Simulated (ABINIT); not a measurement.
Optical-spectrum calculation of ScSi₂ (part 1 of 2)

ScSi₂ (P6/mmm, 3 atoms in the cell), computed with Kohn-Sham DFT of a periodic cell, LDA-Teter, HGH LDA, no spin polarisation (ABINIT 10.8.3).

The structure derives from an entry of the Crystallography Open Database.

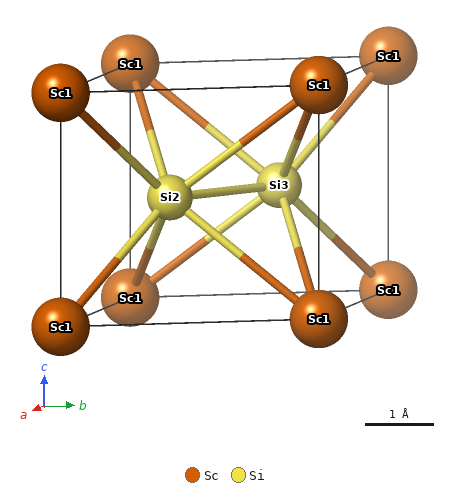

Fig. 1: The input geometry (ball-and-stick view of the cell of the calculation, seen slightly off an axis; atoms are numbered from 1 in the order of the input). An atom can appear more than once, as a periodic image. Near neighbours in the periodic cell (some may lie outside the picture): Sc has 12 Si at 2.87 Å; Si has 6 Sc at 2.87 Å and 3 Si at 2.28 Å.

**Summary**

```json
{"quantity": "outcome", "value": "converged"}
{"quantity": "space group (tolerance 0.01 Å)", "value": "P6/mmm (191)"}
{"quantity": "electrons treated", "value": "11"}
{"quantity": "free energy", "value": "−265.7706 eV"}
{"quantity": "Fermi energy", "value": "9.407 eV"}
{"quantity": "pressure", "value": "0.67 GPa"}
{"quantity": "largest force (length of the vector)", "value": "under 0.001 eV/Å"}
{"quantity": "hardware", "value": "1 thread of Arm Neoverse V1, 24 GiB of memory available, shared host"}
{"quantity": "wall time", "value": "70 s"}
{"quantity": "peak memory", "value": "0.46 GiB"}
```

**Notes**

Points of doubt noted for this run: no intraband term.

**The input**
```
ndtset 3

pp_dirpath "./"
pseudos "Sc.hgh, Si.hgh"

structure "poscar:POSCAR"
natom 3
chkprim 0
chksymtnons 0
tolsym 1.0e-6

ecut 27.0
ecutsm 0.5

ngkpt 8 8 8
nshiftk 1
shiftk 0.0 0.0 0.5
istwfk *1

ixc 1

occopt 3
tsmear 0.05 eV

nstep 80

iomode 3
prteig 0
prtebands 0

nband1 10
tolvrs1 1.0e-12
prtden1 1
prtwf1 0
kptopt1 1

iscf2 -3
getden2 1
nband2 22
nbdbuf2 4
tolwfr2 1.0e-12
nstep2 120
prtden2 0
kptopt2 1

optdriver3 8
wfk_task3 "wfk_optics_fullbz"
getwfk3 2
nband3 18
kptopt3 1
prtevk3 1
inclvkb3 2
```

**File POSCAR**
```
ScSi2
1.0
    3.9507438200      0.0000000000      0.0000000000
   -1.9753719100      3.4214445100      0.0000000000
    0.0000000000      0.0000000000      3.4813059800
Sc Si
1 2
Direct
    0.0000000000      0.0000000000      0.0000000000  Sc
    0.6666666700      0.3333333300      0.5000000000  Si
    0.3333333300      0.6666666700      0.5000000000  Si
```

**File optic.abi**
```
&FILES
 ddkfile_1 = 'runo_DS3_1_EVK.nc',
 ddkfile_2 = 'runo_DS3_2_EVK.nc',
 ddkfile_3 = 'runo_DS3_3_EVK.nc',
 wfkfile = 'runo_DS3_WFK.nc'
/
&PARAMETERS
 broadening = 0.007350,
 domega = 0.002,
 maxomega = 0.8,
 scissor = 0.000000,
 tolerance = 0.002
/
&COMPUTATIONS
 num_lin_comp = 2,
 lin_comp = 11,33,
 num_nonlin_comp = 0
/
```

Command:
```bash
abinit run.abi > log 2>&1
optic optic.abi > optic.log 2>&1
```

**Log**
```
.Version 10.8.3 of ABINIT
 DATASET    1 : space group P6/m m m (#191); Bravais hP (primitive hexag.)
================================================================================
 Values of the parameters that define the memory need for DATASET  1.
     intxc =       0    ionmov =       0      iscf =       7    lmnmax =       6
     lnmax =       6     mgfft =      36  mpssoang =       3    mqgrid =    3001
     natom =       3  nloc_mem =       1    nspden =       1   nspinor =       1
    nsppol =       1      nsym =      24    n1xccc =       0    ntypat =       2
    occopt =       3   xclevel =       1
       mpw =        2146          nfft =       41472          nkpt =          40
================================================================================
================================================================================

 DATASET    2 : space group P6/m m m (#191); Bravais hP (primitive hexag.)
================================================================================
 Values of the parameters that define the memory need for DATASET  2.
     intxc =       0    ionmov =       0      iscf =      -3    lmnmax =       6
     lnmax =       6     mgfft =      36  mpssoang =       3    mqgrid =    3001
     natom =       3  nloc_mem =       1    nspden =       1   nspinor =       1
    nsppol =       1      nsym =      24    n1xccc =       0    ntypat =       2
    occopt =       3   xclevel =       1
       mpw =        2146          nfft =       41472          nkpt =          40
================================================================================
================================================================================

 DATASET    3 : space group P6/m m m (#191); Bravais hP (primitive hexag.)
================================================================================
 Values of the parameters that define the memory need for DATASET  3.
     intxc =       0    ionmov =       0      iscf =       7    lmnmax =       6
     lnmax =       6     mgfft =      36  mpssoang =       3    mqgrid =    3001
     natom =       3  nloc_mem =       1    nspden =       1   nspinor =       1
    nsppol =       1      nsym =      24    n1xccc =       0    ntypat =       2
    occopt =       3   xclevel =       1
       mpw =        2146          nfft =       41472          nkpt =          40
================================================================================
================================================================================

--------------------------------------------------------------------------------
------------- Echo of variables that govern the present computation ------------
--------------------------------------------------------------------------------
 -outvars: echo values of preprocessed input variables --------
            acell      1.0000000000E+00  1.0000000000E+00  1.0000000000E+00 Bohr
              amu      4.49559100E+01  2.80855000E+01
          chkprim           0
      chksymtnons           0
             ecut      2.70000000E+01 Hartree
           ecutsm      5.00000000E-01 Hartree
           getden1          0
           getden2          1
           getden3          0
           getwfk1          0
           getwfk2          0
           getwfk3          2
             iscf1          7
             iscf2         -3
             iscf3          7
           jdtset        1    2    3
         kptrlatt        8    0    0      0    8    0      0    0    8
          kptrlen      5.26297189E+01
            natom           3
            nband1         10
            nband2         22
            nband3         18
           nbdbuf1          0
           nbdbuf2          4
           nbdbuf3          0
           ndtset           3
            ngfft          36      36      32
             nkpt          40
            nstep1         80
            nstep2        120
            nstep3         80
             nsym          24
           ntypat           2
           occopt           3
        optdriver1          0
        optdriver2          0
        optdriver3          8
           prtden1          1
           prtden2          0
           prtden3          1
        prtebands           0
           prteig           0
           prtevk1          0
           prtevk2          0
           prtevk3          1
            prtwf1          0
            prtwf2          1
            prtwf3          1
            rprim      7.4658238134E+00  0.0000000000E+00  0.0000000000E+00
                      -3.7329119067E+00  6.4655930789E+00  0.0000000000E+00
                       0.0000000000E+00  0.0000000000E+00  6.5787148627E+00
           shiftk      0.00000000E+00  0.00000000E+00  5.00000000E-01
          spgroup         191
           tolsym      1.00000000E-06
           tolvrs1     1.00000000E-12
           tolvrs2     0.00000000E+00
           tolvrs3     0.00000000E+00
           tolwfr1     0.00000000E+00
           tolwfr2     1.00000000E-12
           tolwfr3     0.00000000E+00
           tsmear      1.83746611E-03 Hartree
            typat      1  2  2
         wfk_task1          0
         wfk_task2          0
         wfk_task3          7
           xangst      0.0000000000E+00  0.0000000000E+00  0.0000000000E+00
                       1.9753719100E+00  1.1404815033E+00  1.7406529900E+00
                       6.6316153021E-16  2.2809630067E+00  1.7406529900E+00
            xcart      0.0000000000E+00  0.0000000000E+00  0.0000000000E+00
                       3.7329119067E+00  2.1551976930E+00  3.2893574313E+00
                       1.2531936693E-15  4.3103953859E+00  3.2893574313E+00
             xred      0.0000000000E+00  0.0000000000E+00  0.0000000000E+00
                       6.6666666667E-01  3.3333333333E-01  5.0000000000E-01
                       3.3333333333E-01  6.6666666667E-01  5.0000000000E-01
            znucl       21.00000   14.00000

================================================================================

 chkinp: Checking input parameters for consistency, jdtset=   1.

 chkinp: Checking input parameters for consistency, jdtset=   2.

 chkinp: Checking input parameters for consistency, jdtset=   3.

================================================================================
== DATASET  1 ==================================================================

--- !DatasetInfo
iteration_state: {dtset: 1, }
dimensions: {natom: 3, nkpt: 40, mband: 10, nsppol: 1, nspinor: 1, nspden: 1, mpw: 2146, }
cutoff_energies: {ecut:  27.0, pawecutdg:  -1.0, }
electrons: {nelect:   1.10000000E+01, charge:   0.00000000E+00, occopt:   3.00000000E+00, tsmear:   1.83746611E-03, }
meta: {optdriver: 0, ionmov: 0, optcell: 0, iscf: 7, paral_kgb: 0, }
...

 Exchange-correlation functional for the present dataset will be:
  LDA: new Teter (4/93) with spin-polarized option - ixc=1
  S. Goedecker, M. Teter, J. Huetter, PRB 54, 1703 (1996)

 Real(R)+Recip(G) space primitive vectors, cartesian coordinates (Bohr,Bohr^-1):
 R(1)=  7.4658238  0.0000000  0.0000000  G(1)=  0.1339437  0.0773324  0.0000000
 R(2)= -3.7329119  6.4655931  0.0000000  G(2)=  0.0000000  0.1546649  0.0000000
 R(3)=  0.0000000  0.0000000  6.5787149  G(3)=  0.0000000  0.0000000  0.1520054
 Unit cell volume ucvol=  3.1756101E+02 bohr^3
 Angles (23,13,12)=  9.00000000E+01  9.00000000E+01  1.20000000E+02 degrees

 getcut: wavevector=  0.0000  0.0000  0.0000  ngfft=  36  36  32
         ecut(hartree)=     27.000   => boxcut(ratio)=   2.06147

--- Pseudopotential description ------------------------------------------------
- pspini: atom type   1  psp file is ./Sc.hgh
  21.00000   3.00000     10605                znucl, zion, pspdat
    3    1    2    0      2001   0.00000      pspcod,pspxc,lmax,lloc,mmax,r2well

 pspatm : COMMENT -
  the projectors are not normalized,
  so that the KB energies are not consistent with
  definition in PRB44, 8503 (1991).
  However, this does not influence the results obtained hereafter.

- pspini: atom type   2  psp file is ./Si.hgh
  14.00000   4.00000     10605                znucl, zion, pspdat
    3    1    1    0      2001   0.00000      pspcod,pspxc,lmax,lloc,mmax,r2well

 pspatm : COMMENT -
  the projectors are not normalized,
  so that the KB energies are not consistent with
  definition in PRB44, 8503 (1991).
  However, this does not influence the results obtained hereafter.

   7.14806706E+00                                ecore*ucvol(ha*bohr**3)
--------------------------------------------------------------------------------

================================================================================

--- !BeginCycle
iteration_state: {dtset: 1, }
solver: {iscf: 7, nstep: 80, nline: 4, wfoptalg: 0, }
tolerances: {tolvrs: 1.00E-12, }
...

     iter   Etot(hartree)      deltaE(h)  residm     vres2
 ETOT  1  -9.7214972833666    -9.721E+00 5.928E-02 3.338E+01
 ETOT  2  -9.7658163387520    -4.432E-02 1.608E-02 3.941E+00
 ETOT  3  -9.7661932773129    -3.769E-04 5.919E-03 2.702E+00
 ETOT  4  -9.7668740223340    -6.807E-04 1.948E-03 4.077E-02
 ETOT  5  -9.7668866291182    -1.261E-05 1.410E-03 3.994E-03
 ETOT  6  -9.7668877349285    -1.106E-06 1.017E-03 2.016E-05
 ETOT  7  -9.7668877472067    -1.228E-08 9.625E-04 4.425E-07
 ETOT  8  -9.7668877476560    -4.494E-10 1.192E-03 1.238E-07
 ETOT  9  -9.7668877477146    -5.854E-11 7.108E-04 1.976E-09
 ETOT 10  -9.7668877477181    -3.576E-12 4.454E-04 4.565E-12
 ETOT 11  -9.7668877477185    -3.553E-13 1.305E-03 8.449E-12
 ETOT 12  -9.7668877477185    -3.020E-14 5.025E-04 7.292E-14

 At SCF step   12       vres2   =  7.29E-14 < tolvrs=  1.00E-12 =>converged.

 Cartesian components of stress tensor (hartree/bohr^3)
  sigma(1 1)= -2.45998798E-05  sigma(3 2)=  0.00000000E+00
  sigma(2 2)= -2.45998797E-05  sigma(3 1)=  0.00000000E+00
  sigma(3 3)= -1.88001604E-05  sigma(2 1)=  0.00000000E+00
```
